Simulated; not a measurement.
# S-phenylthianthrenium bistriflimide (C20H13F6NO4S4): a spread of methods and bases

Aim: run S-phenylthianthrenium bistriflimide (C20H13F6NO4S4) under a spread of inputs, and see what each costs and gives.

Program: an electronic-structure code, Gaussian basis. Level of theory: the settings change from run to run. These are calculated values, not measurements.

## 1. The geometry

The structure was relaxed beforehand with PBE-D4/def2-SVP.

SMILES `O=S(=O)([N-]S(=O)(=O)C(F)(F)F)C(F)(F)F.c1ccc([S+]2c3ccccc3Sc3ccccc32)cc1`, 48 atoms, charge 0, spin multiplicity 1.

Atoms are counted from 1 here; the program's logs count them from 0.

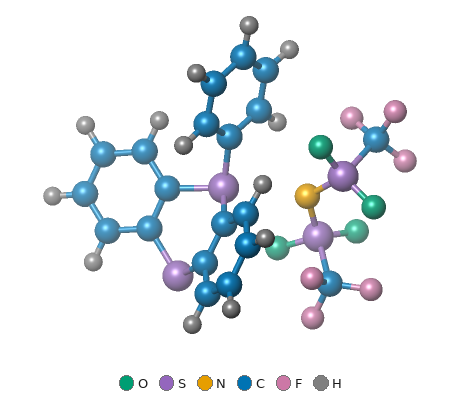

The geometry (oxygen teal, sulfur purple, nitrogen amber, carbon blue, fluorine pink, hydrogen grey).

## 2. wPBEh/def2-SVP

This run has atoms shaken by 0.03 Å, density fitting with def2-universal-jkfit.

Contents of in.yaml:

```yaml
crystal:
  periodic: [false, false, false]
  atoms:
    - {symbol: O, position_ang: [1.602557, -2.422473, -0.952189]}
    - {symbol: S, position_ang: [0.280973, -2.918189, -1.298601]}
    - {symbol: O, position_ang: [-0.050549, -4.372151, -1.106352]}
    - {symbol: N, position_ang: [-0.787925, -1.960531, -0.572487]}
    - {symbol: S, position_ang: [-2.417964, -2.009679, -0.918946]}
    - {symbol: O, position_ang: [-2.817867, -2.490145, -2.208789]}
    - {symbol: O, position_ang: [-2.993688, -0.842467, -0.295247]}
    - {symbol: C, position_ang: [-3.017931, -3.442372, 0.325105]}
    - {symbol: F, position_ang: [-2.471939, -3.331399, 1.519478]}
    - {symbol: F, position_ang: [-2.758784, -4.579807, -0.146134]}
    - {symbol: F, position_ang: [-4.350058, -3.221915, 0.491641]}
    - {symbol: C, position_ang: [0.193392, -2.623660, -3.213439]}
    - {symbol: F, position_ang: [1.410306, -2.732111, -3.701309]}
    - {symbol: F, position_ang: [-0.581343, -3.464824, -3.800571]}
    - {symbol: F, position_ang: [-0.288677, -1.364266, -3.442298]}
    - {symbol: C, position_ang: [-2.886648, 1.078890, 2.977036]}
    - {symbol: C, position_ang: [-2.200011, 2.083607, 2.294494]}
    - {symbol: C, position_ang: [-1.094961, 1.735308, 1.485880]}
    - {symbol: C, position_ang: [-0.652444, 0.486753, 1.541246]}
    - {symbol: S, position_ang: [0.818125, -0.094974, 0.519314]}
    - {symbol: C, position_ang: [2.125557, 0.998216, 1.187564]}
    - {symbol: C, position_ang: [1.983081, 1.516930, 2.538369]}
    - {symbol: C, position_ang: [3.139517, 2.170569, 3.087971]}
    - {symbol: C, position_ang: [4.281524, 2.252801, 2.254007]}
    - {symbol: C, position_ang: [4.384051, 1.831623, 0.971361]}
    - {symbol: C, position_ang: [3.237025, 1.180378, 0.420585]}
    - {symbol: S, position_ang: [3.349653, 0.569430, -1.212966]}
    - {symbol: C, position_ang: [1.755899, 0.926981, -1.834543]}
    - {symbol: C, position_ang: [1.590502, 1.466550, -3.125632]}
    - {symbol: C, position_ang: [0.361356, 1.692784, -3.698675]}
    - {symbol: C, position_ang: [-0.833307, 1.557475, -2.850936]}
    - {symbol: C, position_ang: [-0.642583, 1.016551, -1.577267]}
    - {symbol: C, position_ang: [0.563851, 0.698352, -1.068017]}
    - {symbol: C, position_ang: [-1.312416, -0.543035, 2.151010]}
    - {symbol: C, position_ang: [-2.388533, -0.262399, 2.980369]}
    - {symbol: H, position_ang: [-3.793333, 1.278418, 3.610423]}
    - {symbol: H, position_ang: [-2.625497, 3.104256, 2.368807]}
    - {symbol: H, position_ang: [-0.555832, 2.501929, 0.964913]}
    - {symbol: H, position_ang: [1.105350, 1.404129, 3.157890]}
    - {symbol: H, position_ang: [3.074506, 2.485076, 4.096042]}
    - {symbol: H, position_ang: [5.186775, 2.810373, 2.704795]}
    - {symbol: H, position_ang: [5.276438, 1.987247, 0.357438]}
    - {symbol: H, position_ang: [2.485282, 1.618307, -3.782018]}
    - {symbol: H, position_ang: [0.211779, 2.067498, -4.686291]}
    - {symbol: H, position_ang: [-1.792446, 1.784113, -3.273774]}
    - {symbol: H, position_ang: [-1.622430, 0.872246, -0.981604]}
    - {symbol: H, position_ang: [-0.959968, -1.591381, 2.064083]}
    - {symbol: H, position_ang: [-2.943316, -1.094553, 3.451886]}
basis:
  gaussian: {orbitals: def2-SVP, fitting: {mean_field: def2-universal-jkfit}}
hamiltonian: {xc: {name: wPBEh}}
```

Started as:

```bash
> dft run in.yaml --threads 2 --pin off --events-out ev --progress --plain --max-ram 32768MiB --backend cuda --devices 0, --max-vram 18GiB
```

What it wrote:

```text
Functional definition: wPBEh
  name "wPBEh"
  cite "Heyd, Scuseria & Ernzerhof, J. Chem. Phys. 118, 8207 (2003) doi:10.1063/1.1564060"
  cite "Krukau, Vydrov, Izmaylov & Scuseria, J. Chem. Phys. 125, 224106 (2006) doi:10.1063/1.2404663"
  cite "Heyd & Scuseria, J. Chem. Phys. 120, 7274 (2004) doi:10.1063/1.1668634"
  cite "Ernzerhof & Perdew, J. Chem. Phys. 109, 3313 (1998) doi:10.1063/1.476928"
  cite "Perdew, Burke & Ernzerhof, Phys. Rev. Lett. 77, 3865 (1996) doi:10.1103/PhysRevLett.77.3865"
  parent pbe
  parameter a = 0.25
  parameter omega = 0.11/bohr
  exchange = wpbe_x - a*pbe_x_sr(omega) + a*exact_x_sr(omega)
  correlation = pbe_c
3093 factors; integrals over basis functions are off by at most 2.4e-1 eV
3093 factors; integrals over basis functions are off by at most 1.8e-7 eV
mean field evaluation 1: about -90113.7841 eV, gradient 1.4e2 eV
mean field evaluation 2: about -90002.4194 eV, gradient 2.8e2 eV
mean field evaluation 4: about -90155.3904 eV, gradient 2.9e1 eV
mean field evaluation 8: about -90157.2678 eV, gradient 3.5e-1 eV
mean field evaluation 16: about -90157.2896 eV, gradient 8.0e-4 eV
mean field -90157.28957754 eV, -3313.2192811687 hartree, gradient 3.3e-5 eV, S^2 0.000000; 0 other end points of the search recorded, 0 dependent functions left out
reference -90157.28964373 eV, -3313.2192836012 hartree; 145, 145 occupied and 426, 426 virtual orbitals, 3093 factors
Total energy: -90157.28964373 eV, -3313.2192836012 hartree
```

It took 14 s on 1 × H100 (card shared with other runs) with 2 threads of AMD EPYC 7R13, shared host; peak host memory 1.1 GiB.

## 3. rPW86-PBE/cc-pVDZ

Options: density fitting with def2-universal-jkfit, rVV10 dispersion.

Contents of in.yaml:

```yaml
crystal:
  periodic: [false, false, false]
  atoms:
    - {symbol: O, position_ang: [1.617077, -2.426851, -0.927920]}
    - {symbol: S, position_ang: [0.277810, -2.942355, -1.298240]}
    - {symbol: O, position_ang: [-0.057853, -4.369453, -1.141441]}
    - {symbol: N, position_ang: [-0.794367, -1.910289, -0.582673]}
    - {symbol: S, position_ang: [-2.403813, -2.034839, -0.850921]}
    - {symbol: O, position_ang: [-2.768447, -2.508772, -2.201886]}
    - {symbol: O, position_ang: [-3.022536, -0.805799, -0.292137]}
    - {symbol: C, position_ang: [-3.021398, -3.409279, 0.311882]}
    - {symbol: F, position_ang: [-2.407440, -3.335594, 1.515086]}
    - {symbol: F, position_ang: [-2.799933, -4.611198, -0.211845]}
    - {symbol: F, position_ang: [-4.338135, -3.241523, 0.502466]}
    - {symbol: C, position_ang: [0.185135, -2.612440, -3.186933]}
    - {symbol: F, position_ang: [1.435955, -2.696794, -3.669665]}
    - {symbol: F, position_ang: [-0.578067, -3.517551, -3.792517]}
    - {symbol: F, position_ang: [-0.284593, -1.380128, -3.442780]}
    - {symbol: C, position_ang: [-2.877185, 1.067550, 3.000902]}
    - {symbol: C, position_ang: [-2.218780, 2.082478, 2.283178]}
    - {symbol: C, position_ang: [-1.083311, 1.783955, 1.520329]}
    - {symbol: C, position_ang: [-0.629338, 0.454247, 1.494519]}
    - {symbol: S, position_ang: [0.793656, -0.057822, 0.537799]}
    - {symbol: C, position_ang: [2.091175, 1.023651, 1.219984]}
    - {symbol: C, position_ang: [2.033543, 1.520793, 2.530845]}
    - {symbol: C, position_ang: [3.154457, 2.169378, 3.068170]}
    - {symbol: C, position_ang: [4.318356, 2.320533, 2.296997]}
    - {symbol: C, position_ang: [4.364119, 1.840556, 0.982023]}
    - {symbol: C, position_ang: [3.250013, 1.176662, 0.431773]}
    - {symbol: S, position_ang: [3.361830, 0.526258, -1.217292]}
    - {symbol: C, position_ang: [1.741200, 0.921267, -1.832958]}
    - {symbol: C, position_ang: [1.614062, 1.425273, -3.141436]}
    - {symbol: C, position_ang: [0.347030, 1.725592, -3.655732]}
    - {symbol: C, position_ang: [-0.802423, 1.539125, -2.871691]}
    - {symbol: C, position_ang: [-0.698732, 1.030674, -1.570742]}
    - {symbol: C, position_ang: [0.574851, 0.729946, -1.071857]}
    - {symbol: C, position_ang: [-1.269803, -0.569307, 2.204273]}
    - {symbol: C, position_ang: [-2.403559, -0.251623, 2.964448]}
    - {symbol: H, position_ang: [-3.777334, 1.310425, 3.585046]}
    - {symbol: H, position_ang: [-2.597703, 3.114971, 2.310989]}
    - {symbol: H, position_ang: [-0.562200, 2.567797, 0.952391]}
    - {symbol: H, position_ang: [1.125049, 1.385803, 3.134173]}
    - {symbol: H, position_ang: [3.116275, 2.552252, 4.098132]}
    - {symbol: H, position_ang: [5.197085, 2.830749, 2.718108]}
    - {symbol: H, position_ang: [5.261736, 1.983244, 0.362228]}
    - {symbol: H, position_ang: [2.520302, 1.587996, -3.742816]}
    - {symbol: H, position_ang: [0.258348, 2.112020, -4.681878]}
    - {symbol: H, position_ang: [-1.799085, 1.754251, -3.283185]}
    - {symbol: H, position_ang: [-1.600585, 0.798469, -0.984151]}
    - {symbol: H, position_ang: [-0.911970, -1.603414, 2.121991]}
    - {symbol: H, position_ang: [-2.930441, -1.050914, 3.504947]}
basis:
  gaussian: {orbitals: cc-pVDZ, fitting: {mean_field: def2-universal-jkfit}}
hamiltonian: {xc: {name: rPW86-PBE}, dispersion: rvv10}
scf: {omitted_lower_state_checks: [starts]}
output: {forces: true}
```

The command is unchanged.

What it wrote:

```text
Functional definition: rPW86-PBE+rVV10
  name "rPW86-PBE+rVV10"
  cite "Murray, Lee & Langreth, J. Chem. Theory Comput. 5, 2754 (2009) doi:10.1021/ct900365q"
  cite "Perdew, Burke & Ernzerhof, Phys. Rev. Lett. 77, 3865 (1996) doi:10.1103/PhysRevLett.77.3865"
  cite "Vydrov & Van Voorhis, J. Chem. Phys. 133, 244103 (2010) doi:10.1063/1.3521275"
  cite "Sabatini, Gorni & de Gironcoli, Phys. Rev. B 87, 041108(R) (2013) doi:10.1103/PhysRevB.87.041108"
  parent "pbe"
  exchange = rpw86_x
  correlation = pbe_c + rvv10(6.3, 0.0093)
these checks for a lower state are left out or cut short: starts
3093 factors; integrals over basis functions are off by at most 2.2e-1 eV
mean field evaluation 1: about -90306.8223 eV, gradient 1.7e2 eV
mean field evaluation 2: about -89964.1790 eV, gradient 4.2e2 eV
mean field evaluation 4: about -90361.9085 eV, gradient 5.8e1 eV
mean field evaluation 8: about -90369.6285 eV, gradient 2.1e0 eV
mean field evaluation 16: about -90369.6496 eV, gradient 6.8e-3 eV
mean field -90369.64960488 eV, -3321.0233682308 hartree, gradient 4.3e-5 eV, S^2 0.000000; 0 other end points of the search recorded, 0 dependent functions left out
the calculation of the forces begins
reference -90369.64980615 eV, -3321.0233756272 hartree; 145, 145 occupied and 426, 426 virtual orbitals, 3093 factors
Total energy: -90369.64980615 eV, -3321.0233756272 hartree
Atom 0 at     1.617077    -2.426851    -0.927920 Å, force     1.275204     0.477989     0.366894 eV/Å
Atom 1 at     0.277810    -2.942355    -1.298240 Å, force    -0.500928     0.193225    -0.615626 eV/Å
Atom 2 at    -0.057853    -4.369453    -1.141441 Å, force    -0.314289    -1.372629     0.172001 eV/Å
Atom 3 at    -0.794367    -1.910289    -0.582673 Å, force     0.274656     0.565628     0.515868 eV/Å
Atom 4 at    -2.403813    -2.034839    -0.850921 Å, force     0.134682    -0.625519     0.260654 eV/Å
Atom 5 at    -2.768447    -2.508772    -2.201886 Å, force    -0.323528    -0.435199    -1.273856 eV/Å
Atom 6 at    -3.022536    -0.805799    -0.292137 Å, force    -0.512501     1.156884     0.541311 eV/Å
Atom 7 at    -3.021398    -3.409279     0.311882 Å, force     0.182381     0.308075    -0.259913 eV/Å
Atom 8 at    -2.407440    -3.335594     1.515086 Å, force     0.336377     0.044643     0.664336 eV/Å
Atom 9 at    -2.799933    -4.611198    -0.211845 Å, force     0.131711    -0.652103    -0.274280 eV/Å
Atom 10 at    -4.338135    -3.241523     0.502466 Å, force    -0.711021     0.081943     0.116508 eV/Å
Atom 11 at     0.185135    -2.612440    -3.186933 Å, force    -0.009530    -0.069241     0.446758 eV/Å
Atom 12 at     1.435955    -2.696794    -3.669665 Å, force     0.660636    -0.041590    -0.277970 eV/Å
Atom 13 at    -0.578067    -3.517551    -3.792517 Å, force    -0.419606    -0.480500    -0.333098 eV/Å
Atom 14 at    -0.284593    -1.380128    -3.442780 Å, force    -0.265452     0.690256    -0.127229 eV/Å
Atom 15 at    -2.877185     1.067550     3.000902 Å, force    -0.107094     0.024215     0.072591 eV/Å
Atom 16 at    -2.218780     2.082478     2.283178 Å, force    -0.071612     0.129284     0.014407 eV/Å
Atom 17 at    -1.083311     1.783955     1.520329 Å, force     0.040718     0.099338    -0.035221 eV/Å
Atom 18 at    -0.629338     0.454247     1.494519 Å, force    -0.198880     0.081387     0.136813 eV/Å
Atom 19 at     0.793656    -0.057822     0.537799 Å, force     0.126610    -0.335287     0.120038 eV/Å
Atom 20 at     2.091175     1.023651     1.219984 Å, force     0.157114     0.129812     0.069867 eV/Å
Atom 21 at     2.033543     1.520793     2.530845 Å, force    -0.093197    -0.005838     0.091846 eV/Å
Atom 22 at     3.154457     2.169378     3.068170 Å, force     0.014114     0.053480     0.133445 eV/Å
Atom 23 at     4.318356     2.320533     2.296997 Å, force     0.106253     0.062826     0.056298 eV/Å
Atom 24 at     4.364119     1.840556     0.982023 Å, force     0.115853     0.036055    -0.060082 eV/Å
Atom 25 at     3.250013     1.176662     0.431773 Å, force     0.022267     0.127420     0.229044 eV/Å
Atom 26 at     3.361830     0.526258    -1.217292 Å, force     0.356260    -0.208147    -0.210250 eV/Å
Atom 27 at     1.741200     0.921267    -1.832958 Å, force    -0.204396     0.067034    -0.105049 eV/Å
Atom 28 at     1.614062     1.425273    -3.141436 Å, force     0.109564     0.046129    -0.104228 eV/Å
Atom 29 at     0.347030     1.725592    -3.655732 Å, force    -0.020636     0.047924    -0.144788 eV/Å
Atom 30 at    -0.802423     1.539125    -2.871691 Å, force    -0.127731     0.031980    -0.083921 eV/Å
Atom 31 at    -0.698732     1.030674    -1.570742 Å, force    -0.161573    -0.017843     0.058895 eV/Å
Atom 32 at     0.574851     0.729946    -1.071857 Å, force     0.004505     0.122841    -0.209103 eV/Å
Atom 33 at    -1.269803    -0.569307     2.204273 Å, force     0.020580    -0.118208     0.008439 eV/Å
Atom 34 at    -2.403559    -0.251623     2.964448 Å, force    -0.092124    -0.078906     0.083219 eV/Å
Atom 35 at    -3.777334     1.310425     3.585046 Å, force     0.066205    -0.017117    -0.039489 eV/Å
Atom 36 at    -2.597703     3.114971     2.310989 Å, force     0.029724    -0.075968    -0.000739 eV/Å
Atom 37 at    -0.562200     2.567797     0.952391 Å, force    -0.026008    -0.045745     0.022783 eV/Å
Atom 38 at     1.125049     1.385803     3.134173 Å, force     0.058914     0.007745    -0.037630 eV/Å
Atom 39 at     3.116275     2.552252     4.098132 Å, force     0.000403    -0.024821    -0.070610 eV/Å
Atom 40 at     5.197085     2.830749     2.718108 Å, force    -0.061548    -0.035758    -0.028648 eV/Å
Atom 41 at     5.261736     1.983244     0.362228 Å, force    -0.063436    -0.011870     0.046103 eV/Å
Atom 42 at     2.520302     1.587996    -3.742816 Å, force    -0.061250    -0.010531     0.040740 eV/Å
Atom 43 at     0.258348     2.112020    -4.681878 Å, force     0.007900    -0.028686     0.073479 eV/Å
Atom 44 at    -1.799085     1.754251    -3.283185 Å, force     0.071887    -0.013886     0.030571 eV/Å
Atom 45 at    -1.600585     0.798469    -0.984151 Å, force     0.044489     0.014568    -0.032165 eV/Å
Atom 46 at    -0.911970    -1.603414     2.121991 Å, force    -0.038761     0.049997    -0.008251 eV/Å
Atom 47 at    -2.930441    -1.050914     3.504947 Å, force     0.036096     0.054717    -0.040764 eV/Å
Dipole moment:     0.733825     2.146472     1.067262 e Å
Checks for a lower state left out: starts
```

Wall time 18 s (1 × H100 (card shared with other runs) with 2 threads of AMD EPYC 7R13, shared host); peak host memory 1.3 GiB.

Largest force 1.419 eV/Å, dipole 12.04 D.

(Continued in part 2 of 2.)
